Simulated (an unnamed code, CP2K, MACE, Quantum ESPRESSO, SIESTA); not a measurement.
# Amorphous ZrO2 at 4.89 g/cm³ (84 atoms): relaxed, then solved by several programs

Aim: relax amorphous ZrO2 at 4.89 g/cm³ (84 atoms), then compare forces, pressure and levels from several programs at that geometry.

All numbers are calculated, not measured.

**1. The structure**

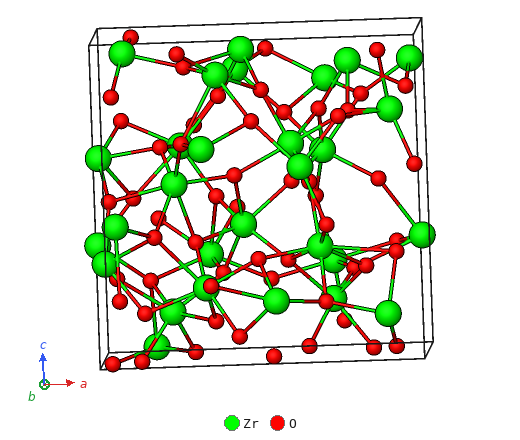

The cell (zirconium green, oxygen red). Bonds to atoms that aren't drawn are left out. Some periodic images of atoms are drawn too.

The cell holds 84 atoms (28 Zr and 56 O), with edges of 10.54, 10.54 and 10.54 Å. Recipe: 84 atoms (28 Zr, 56 O) placed at random at 4.89 g/cm³, melted at 5000 K for 10 ps at fixed volume with the Morse and Coulomb pair potential with partial charges (Pedone, Malavasi, Menziani, Cormack and Segre, J. Phys. Chem. B 110, 11780 (2006)). Quenched from 5000 K to 300 K at 50 K/ps and fixed volume, held 5 ps, then minimised at fixed cell. Then the atoms were relaxed with MACE MP-0b3 medium in the fixed cell. Then the atoms were relaxed with CP2K double zeta, PBE.

**2. The relaxation**

CP2K double zeta (DZVP-MOLOPT-SR, GTH-PBE potentials, 480 Ry; k-points Γ) took 37 geometry steps and reached its thresholds. It started from the geometry that MACE MP-0b3 medium had relaxed.

```
                                 before           after
      energy (meV/atom)               0            -5.7
Zr-O bonds under 2.88 Å  169 at 2.164 Å  169 at 2.160 Å
```

Atoms moved by 0.07 Å r.m.s. and 0.23 Å at most, with the common shift taken off.

**3. Structure of the relaxed cell**

Density 4.89 g/cm³, 13.95 Å³ an atom.

g(r), total and by pair (bins of 0.2 Å):

```
r (Å)  total   O-O  O-Zr  Zr-Zr
 1.90   0.21  0.00  0.47   0.00
 2.10   3.67  0.00  8.25   0.00
 2.30   0.72  0.00  1.63   0.00
 2.50   0.52  0.78  0.39   0.00
 2.70   0.87  1.84  0.12   0.00
 2.90   1.16  2.54  0.07   0.00
 3.10   1.09  2.29  0.12   0.13
 3.30   0.98  1.25  0.30   2.58
 3.50   0.73  0.71  0.44   1.95
 3.70   1.05  0.79  0.94   2.52
 3.90   1.04  0.64  1.07   2.50
 4.10   1.07  0.90  1.23   1.07
 4.30   0.93  0.74  1.24   0.45
 4.50   0.90  0.51  1.42   0.35
 4.70   1.06  0.67  1.56   0.59
 4.90   1.00  0.74  1.36   0.60
 5.10   1.01  1.11  0.93   0.96
```

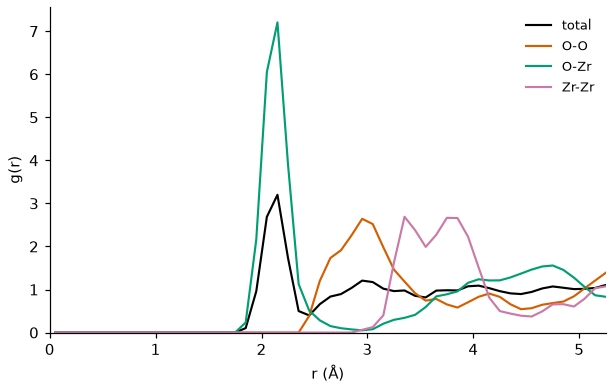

Pair distribution functions, lightly smoothed.

Bonds by pair of elements; cutoffs follow the first minimum of g(r), held within bounds set by covalent radii, and pairs that aren't listed don't count as bonded:

```
pair A-B  cutoff (Å)  bonds  mean length (Å)  spread (Å)  shortest (Å)  B about A  A about B
    O-Zr        2.88    169             2.16        0.14          1.93       3.02       6.04
```

How many atoms have how many bonded neighbours:

```
element  mean  2   3  4  5   6  7
      O  3.02  4  47  5  0   0  0
     Zr  6.04  0   0  0  2  23  3
```

Bond angles (no mean is given where the spread exceeds 20°):

```
  angle  count  mean (°)  spread (°)
 O-Zr-O    428         -           -
Zr-O-Zr    175       117        17.8
```

Bond length by coordination (bonds to H left out):

```
element  coordination  atoms  mean bond length (Å)
      O             2      4                  2.00
      O             3     47                  2.15
      O             4      5                  2.30
     Zr             5      2                  2.07
     Zr             6     23                  2.15
     Zr             7      3                  2.24
```

For some of the pairs, g(r) has its first main peak near 3.0 Å (O-O) and 2.1 Å (O-Zr). Counting bonds as in the table, 84 % of O atoms have 3 and 82 % of Zr atoms have 6 bonded neighbours. Bonds at O atoms with 2 neighbours average 2.00 Å, against 2.30 Å at those with 4.

**4. The plane-wave reference**

Quantum ESPRESSO 7.5: Kohn-Sham DFT, PBE, SSSP efficiency 1.3.0 pseudopotentials, plane waves. Its input for the relaxed cell:

```
&control
  calculation = 'scf'
  pseudo_dir = './pseudo'
  outdir = './tmp'
  disk_io = 'none'
  tprnfor = .true.
  tstress = .true.
/
&system
  ibrav = 0
  nat = 84
  ntyp = 2
  ecutwfc = 60
  ecutrho = 480
  nosym = .true.
  occupations = 'smearing'
  smearing = 'fd'
  degauss = 0.003675
/
&electrons
  conv_thr = 4.2e-07
  electron_maxstep = 100
  mixing_beta = 0.4
  mixing_mode = 'plain'
  diagonalization = 'david'
/
ATOMIC_SPECIES
Zr 91.224 Zr.upf
O 15.999 O.upf
CELL_PARAMETERS angstrom
10.54360 0.00000 0.00000
0.00000 10.54360 0.00000
0.00000 0.00000 10.54360
ATOMIC_POSITIONS crystal
Zr 0.67020 0.27798 0.32088
Zr 0.97695 0.69524 0.91266
Zr 0.03608 0.07453 0.38982
[... 79 atom lines left out ...]
O 0.38126 0.68522 0.26950
O 0.59767 0.57700 0.54070
K_POINTS gamma
```

Run time: 4.4 min. Hardware: 4 MPI ranks of Arm Neoverse V2, shared host; peak memory 4 GiB; 18 min of CPU time.

**5. Side by side**

CPU times are from a shared host and are rough.

| level | basis or training data | k-points | own r.m.s. force (meV/Å) | difference from the reference (meV/Å) | pressure (GPa) | Kohn-Sham gap (eV) | CPU time | memory (GiB) |
| --- | --- | --- | --- | --- | --- | --- | --- | --- |
| QE, PBE | plane waves, SSSP efficiency, 60/480 Ry | Γ | 59 | - | -4.78 | 3.54 | 18 min | 4.0 |
| CP2K triple zeta, PBE | TZV2P-UZH, GTH-PBE potentials, 600 Ry | Γ | 78 | 54 | -2.86 | 3.60 | - | - |
| SIESTA DZP, PBE | DZP orbitals, shift 0.01 Ry, mesh 400 Ry | Γ | 150 | 143 | -2.42 | 3.31 | - | - |
| MACE MP-0b3 medium | trained on PBE(+U) plane-wave data | - | 163 | 153 | -0.89 | - | - | - |

The gap is the spacing of the highest filled and lowest empty Kohn-Sham level on the mesh; a dash marks partly filled levels, a spacing under 0.15 eV or a method without such levels.

**6. What came out**

Relaxation in the fixed cell lowers the energy by 6 meV/atom at its own level and moves atoms by up to 0.23 Å. The reference finds an r.m.s. force of 59 meV/Å there and a pressure of -4.78 GPa, at a geometry that CP2K double zeta made. Forces differ from the reference's by 54 meV/Å (CP2K triple zeta, PBE), 143 meV/Å (SIESTA DZP, PBE) and 153 meV/Å (MACE MP-0b3 medium).

CP2K double zeta is at its own minimum here, so the reference's force is itself a measure of how the two differ. Pressures lie +3.9 GPa (MACE MP-0b3 medium), +1.9 GPa (CP2K triple zeta, PBE) and +2.4 GPa (SIESTA DZP, PBE) from the reference's. The highest filled and lowest empty levels lie 3.54 eV apart in the reference, against 3.60 eV in CP2K triple zeta, PBE and 3.31 eV in SIESTA DZP, PBE. Counting bonds as in the table, 84 % of O atoms have 3 and 82 % of Zr atoms have 6 bonded neighbours.

Caveats: The density was set by the recipe and held. One sample of a disordered cell; defect or tail levels can set the gap. Gaps are read on the mesh, which holds the band edges only if they fold onto it, and semilocal functionals tend to put them under measured ones. The quench rate of 50 K/ps is many orders above laboratory rates, so the cell is likely richer in defects and strain than a real sample. The reference samples only Γ, in a cell whose shortest periodic width is 11 Å. The plane-wave runs aren't exact: their cutoffs and mesh weren't converged further here. SIESTA's automatically made basis is far from complete, and its potentials were converted by us (checked for H, C, O, Si, Ge and Ca alone). Where levels are smeared, the DFT runs use Fermi–Dirac occupations at 580 K (0.05 eV), and energies are free energies.

[Logs are printed without paths, hosts, clocks, repeated set-up lines and the standing remarks that a program may print on its own settings, such as how far it seeks lower states.]

[Hosts, paths, dates, database ids (printed as entryN), source tags and the programs' standing remarks are cut or masked in the printed files.]
